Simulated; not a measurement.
**C₃H₅FSi: a spread of methods and bases**

Aim: run C₃H₅FSi under a spread of inputs, and see what each costs and gives.

The runs use an electronic-structure code, Gaussian basis; the settings change from run to run.

## Step 1: The relaxed structure

The structure was relaxed beforehand with PBE0-D4 in a triple-zeta def2 set.

SMILES `FCC#C[SiH3]`, 10 atoms, charge 0, spin multiplicity 1.

Atoms are counted from 1 here; the program's logs count them from 0.

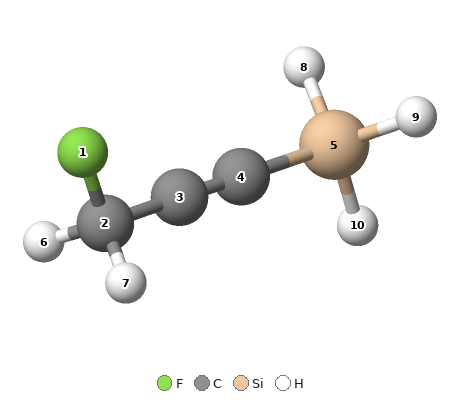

The geometry (fluorine green, carbon grey, silicon light orange, hydrogen white); atoms are numbered from 1 in the order of the file.

As a file:

```xyz
10

F    -2.3550   -0.5254   -1.7938
C    -1.0740   -0.0350   -1.9423
C    -0.3649   -0.0138   -0.6770
C     0.2420    0.0116    0.3672
Si    1.1462    0.0440    1.9485
H    -1.1428    0.9768   -2.3546
H    -0.5472   -0.6713   -2.6607
H     0.4621    0.9606    2.8927
H     1.1888   -1.3230    2.5222
H     2.5279    0.5242    1.7006
```

## Step 2: B97/cc-pVTZ

Set apart from the defaults: finite nuclei.

Contents of in.yaml:

```yaml
crystal:
  periodic: [false, false, false]
  atoms:
    - {symbol: F, position_ang: [-2.355020, -0.525420, -1.793813]}
    - {symbol: C, position_ang: [-1.073998, -0.034978, -1.942306]}
    - {symbol: C, position_ang: [-0.364904, -0.013765, -0.676952]}
    - {symbol: C, position_ang: [0.241987, 0.011624, 0.367227]}
    - {symbol: Si, position_ang: [1.146233, 0.044030, 1.948547]}
    - {symbol: H, position_ang: [-1.142756, 0.976838, -2.354590]}
    - {symbol: H, position_ang: [-0.547239, -0.671298, -2.660705]}
    - {symbol: H, position_ang: [0.462085, 0.960640, 2.892736]}
    - {symbol: H, position_ang: [1.188776, -1.323013, 2.522155]}
    - {symbol: H, position_ang: [2.527936, 0.524240, 1.700598]}
basis:
  gaussian: {orbitals: cc-pVTZ, nuclear_model: gaussian}
hamiltonian: {xc: {name: B97}}
output: {forces: true}
```

Launch:

```
$ dft run in.yaml --threads 4 --pin off --events-out ev --progress --plain --max-ram 10444MiB
```

The program printed (excerpt; [...] marks lines left out):

```text
Functional definition: B97
  name "B97"
  cite "Becke, J. Chem. Phys. 107, 8554 (1997) doi:10.1063/1.475007"
[...]
      + integral(e_c_pw_opposite_spin*poly(b97_u_opposite, cos0, cos1, cos2))
1222 factors; their error is unknown
[...]
mean field -13784.37070459 eV, -506.5662800118 hartree, gradient 3.1e-5 eV, S^2 0.000000; 0 other end points of the search recorded, 0 dependent functions left out
[...]
reference -13784.37073167 eV, -506.5662810069 hartree; 23, 23 occupied and 201, 201 virtual orbitals, 1222 factors
Total energy: -13784.37073167 eV, -506.5662810069 hartree
Atom 0 at    -2.355020    -0.525420    -1.793813 Å, force    -0.280158    -0.104333     0.016382 eV/Å
Atom 1 at    -1.073998    -0.034978    -1.942306 Å, force     0.076425     0.068798    -0.221239 eV/Å
Atom 2 at    -0.364904    -0.013765    -0.676952 Å, force    -0.007986     0.005881    -0.047179 eV/Å
Atom 3 at     0.241987     0.011624     0.367227 Å, force     0.058446     0.002508     0.101140 eV/Å
Atom 4 at     1.146233     0.044030     1.948547 Å, force     0.084375     0.003040     0.145907 eV/Å
Atom 5 at    -1.142756     0.976838    -2.354590 Å, force     0.011001     0.028563    -0.025510 eV/Å
Atom 6 at    -0.547239    -0.671298    -2.660705 Å, force     0.023337    -0.005496    -0.031835 eV/Å
Atom 7 at     0.462085     0.960640     2.892736 Å, force    -0.007313     0.018701     0.031788 eV/Å
Atom 8 at     1.188776    -1.323013     2.522155 Å, force     0.007535    -0.027626     0.024500 eV/Å
Atom 9 at     2.527936     0.524240     1.700598 Å, force     0.034336     0.009964     0.006045 eV/Å
Dipole moment:     0.263520     0.120499    -0.136439 e Å
```

Wall time 3.6 s (4 threads of Intel Xeon Platinum 8559C, shared host); peak memory 0.58 GiB.

Largest force 0.299 eV/Å, dipole 1.54 D.

## Step 3: B2PLYP/pcseg-2

Options: a point charge of 2.00 e beside it.

in.yaml: that of step 2 with these lines changed.

```diff
@@ -14,4 +14,4 @@
 basis:
-  gaussian: {orbitals: cc-pVTZ, nuclear_model: gaussian}
-hamiltonian: {xc: {name: B97}}
+  gaussian: {orbitals: pcseg-2, point_charges: [{charge: 2.00, position_ang: [7.235, 0.332, 0.972]}]}
+hamiltonian: {xc: {name: B2PLYP}}
 output: {forces: true}
```

The command is unchanged.

The program printed (excerpt; [...] marks lines left out):

```text
Functional definition: B2PLYP
  name "B2PLYP"
  cite "Grimme, J. Chem. Phys. 124, 034108 (2006) doi:10.1063/1.2148954"
  cite "Becke, Phys. Rev. A 38, 3098 (1988) doi:10.1103/PhysRevA.38.3098"
  cite "Lee, Yang & Parr, Phys. Rev. B 37, 785 (1988) doi:10.1103/PhysRevB.37.785"
[...]
1332 factors; integrals over basis functions are off by at most 1.0e-3 eV
[...]
mean field -13772.68279912 eV, -506.1367574078 hartree, gradient 3.3e-6 eV, S^2 0.000000; 0 other end points of the search recorded, 0 dependent functions left out
9 core orbitals not correlated: weight in the atoms' cores, before any rotation towards them, 1.000 or more for the frozen orbitals, at most 0.000 for the correlated occupied ones
reference -13772.68300007 eV, -506.1367647927 hartree; 14, 14 occupied and 201, 201 virtual orbitals, 1332 factors
second order -27.26465426 eV of doubles, -0.00000000 eV of singles
[...]
Atom 0 at    -2.355020    -0.525420    -1.793813 Å, force    -0.024983    -0.038197     0.074419 eV/Å
Atom 1 at    -1.073998    -0.034978    -1.942306 Å, force    -0.056258     0.106893    -0.486297 eV/Å
Atom 2 at    -0.364904    -0.013765    -0.676952 Å, force    -0.123429    -0.016624    -0.177947 eV/Å
Atom 3 at     0.241987     0.011624     0.367227 Å, force     0.583877     0.039686     0.497415 eV/Å
Atom 4 at     1.146233     0.044030     1.948547 Å, force    -0.954434    -0.135310     0.084743 eV/Å
Atom 5 at    -1.142756     0.976838    -2.354590 Å, force     0.010394    -0.155352     0.068218 eV/Å
Atom 6 at    -0.547239    -0.671298    -2.660705 Å, force    -0.085968     0.093610     0.105775 eV/Å
Atom 7 at     0.462085     0.960640     2.892736 Å, force     0.291618    -0.083617    -0.112426 eV/Å
Atom 8 at     1.188776    -1.323013     2.522155 Å, force     0.200252     0.188201    -0.067926 eV/Å
Atom 9 at     2.527936     0.524240     1.700598 Å, force     0.260267    -0.003220    -0.005717 eV/Å
Dipole moment:    -0.094639     0.101235    -0.232094 e Å
```

It took 6 s on 4 threads of Intel Xeon Platinum 8559C, shared host; peak memory 0.71 GiB.

Largest force 0.968 eV/Å, dipole 1.30 D.

## Step 4: B97/aug-pcseg-2

This run has atoms shaken by 0.03 Å, relativity set to scalar, the search for lower states set to light.

Contents of in.yaml:

```yaml
crystal:
  periodic: [false, false, false]
  atoms:
    - {symbol: F, position_ang: [-2.351749, -0.459711, -1.828738]}
    - {symbol: C, position_ang: [-1.127656, -0.026013, -1.942804]}
    - {symbol: C, position_ang: [-0.382921, -0.019837, -0.640918]}
    - {symbol: C, position_ang: [0.247761, 0.020345, 0.328533]}
    - {symbol: Si, position_ang: [1.192133, -0.011874, 1.883709]}
    - {symbol: H, position_ang: [-1.123155, 0.967855, -2.341659]}
    - {symbol: H, position_ang: [-0.523686, -0.695376, -2.650334]}
    - {symbol: H, position_ang: [0.426126, 0.997817, 2.898961]}
    - {symbol: H, position_ang: [1.222421, -1.354480, 2.483542]}
    - {symbol: H, position_ang: [2.558876, 0.527391, 1.689877]}
basis:
  gaussian: {orbitals: aug-pcseg-2}
hamiltonian: {xc: {name: B97}, pseudopotentials: {relativity: scalar}}
scf: {lower_state_search: light}
output: {forces: true}
```

Launched as before.

The program printed (excerpt; [...] marks lines left out):

```text
Functional definition: B97
  name "B97"
  cite "Becke, J. Chem. Phys. 107, 8554 (1997) doi:10.1063/1.475007"
[...]
      + integral(e_c_pw_opposite_spin*poly(b97_u_opposite, cos0, cos1, cos2))
1452 factors; their error is unknown
[...]
mean field -13802.66958136 eV, -507.2387513295 hartree, gradient 1.9e-5 eV, S^2 0.000000; 0 other end points of the search recorded, 0 dependent functions left out
[...]
reference -13802.66962797 eV, -507.2387530424 hartree; 23, 23 occupied and 326, 326 virtual orbitals, 1452 factors
Total energy: -13802.66962797 eV, -507.2387530424 hartree
Relativity: scalar
Atom 0 at    -2.351749    -0.459711    -1.828738 Å, force    -2.902964    -1.090240     0.268163 eV/Å
Atom 1 at    -1.127656    -0.026013    -1.942804 Å, force     4.123481    -0.498568     0.093887 eV/Å
Atom 2 at    -0.382921    -0.019837    -0.640918 Å, force    -3.827859    -0.078598    -6.002009 eV/Å
Atom 3 at     0.247761     0.020345     0.328533 Å, force     3.445339    -0.047022     5.215390 eV/Å
Atom 4 at     1.192133    -0.011874     1.883709 Å, force    -0.963832     1.648005     1.293151 eV/Å
Atom 5 at    -1.123155     0.967855    -2.341659 Å, force     0.020441     0.791572    -0.367870 eV/Å
Atom 6 at    -0.523686    -0.695376    -2.650334 Å, force    -0.798376     0.751027     0.677657 eV/Å
Atom 7 at     0.426126     0.997817     2.898961 Å, force     0.905851    -1.204505    -1.076558 eV/Å
Atom 8 at     1.222421    -1.354480     2.483542 Å, force     0.023920    -0.148885    -0.031682 eV/Å
Atom 9 at     2.558876     0.527391     1.689877 Å, force    -0.026000    -0.122784    -0.070131 eV/Å
Dipole moment:     0.225620     0.038403    -0.207320 e Å
```

Wall time 8.5 s (4 threads of Intel Xeon Platinum 8559C, shared host); peak memory 1.3 GiB.

Largest force 7.119 eV/Å, dipole 1.48 D.

## Step 5: PBE-QIDH/6-31G

This run has atoms shaken by 0.03 Å, a grid of angular degree 23.

Contents of in.yaml:

```yaml
crystal:
  periodic: [false, false, false]
  atoms:
    - {symbol: F, position_ang: [-2.360612, -0.524749, -1.805689]}
    - {symbol: C, position_ang: [-1.135637, -0.029982, -1.929988]}
    - {symbol: C, position_ang: [-0.382013, -0.005632, -0.625635]}
    - {symbol: C, position_ang: [0.231785, 0.041592, 0.434516]}
    - {symbol: Si, position_ang: [1.170503, 0.122485, 2.007202]}
    - {symbol: H, position_ang: [-1.098057, 0.982977, -2.308495]}
    - {symbol: H, position_ang: [-0.545788, -0.683807, -2.663953]}
    - {symbol: H, position_ang: [0.494960, 0.956544, 2.907750]}
    - {symbol: H, position_ang: [1.230151, -1.307187, 2.477545]}
    - {symbol: H, position_ang: [2.530861, 0.536647, 1.684362]}
basis:
  gaussian: {orbitals: 6-31G, final_grid: {core_spheres: 8, valence_spheres: 7, degree: 23}}
hamiltonian: {xc: {name: PBE-QIDH}}
output: {forces: true}
```

Same command.

The program printed (excerpt; [...] marks lines left out):

```text
Functional definition: PBE-QIDH
  name "PBE-QIDH"
  cite "Brémond, Sancho-García, Pérez-Jiménez & Adamo, J. Chem. Phys. 141, 031101 (2014) doi:10.1063/1.4890314"
  cite "Perdew, Burke & Ernzerhof, Phys. Rev. Lett. 77, 3865 (1996) doi:10.1103/PhysRevLett.77.3865"
[...]
756 factors; integrals over basis functions are off by at most 1.8e-4 eV
[...]
mean field -13759.46749566 eV, -505.6511039634 hartree, gradient 3.6e-6 eV, S^2 0.000000; 0 other end points of the search recorded, 0 dependent functions left out
9 core orbitals not correlated: weight in the atoms' cores, before any rotation towards them, 1.000 or more for the frozen orbitals, at most 0.000 for the correlated occupied ones
reference -13759.46750528 eV, -505.6511043169 hartree; 14, 14 occupied and 36, 36 virtual orbitals, 756 factors
second order -13.83685229 eV of doubles, -0.00000000 eV of singles
[...]
Atom 0 at    -2.360612    -0.524749    -1.805689 Å, force    -3.676127    -1.096330     0.296338 eV/Å
Atom 1 at    -1.135637    -0.029982    -1.929988 Å, force     5.661905     0.064426    -0.027871 eV/Å
Atom 2 at    -0.382013    -0.005632    -0.625635 Å, force    -0.460232    -0.096045    -0.660435 eV/Å
Atom 3 at     0.231785     0.041592     0.434516 Å, force    -0.533069     0.125576    -0.855368 eV/Å
Atom 4 at     1.170503     0.122485     2.007202 Å, force     0.490193    -2.006359    -1.054813 eV/Å
Atom 5 at    -1.098057     0.982977    -2.308495 Å, force    -0.560735     0.263452    -0.302744 eV/Å
Atom 6 at    -0.545788    -0.683807    -2.663953 Å, force    -0.799188     0.890015     0.949722 eV/Å
Atom 7 at     0.494960     0.956544     2.907750 Å, force    -0.817221     1.239425     1.405153 eV/Å
Atom 8 at     1.230151    -1.307187     2.477545 Å, force     0.024539     0.221745     0.235799 eV/Å
Atom 9 at     2.530861     0.536647     1.684362 Å, force     0.669935     0.394093     0.014219 eV/Å
Dipole moment:     0.344036     0.223535    -0.040211 e Å
```

Run time: 0.8 s. Hardware: 4 threads of Intel Xeon Platinum 8559C, shared host.

Largest force 5.662 eV/Å, dipole 1.98 D.

(Part 1 of 2 ends here.)
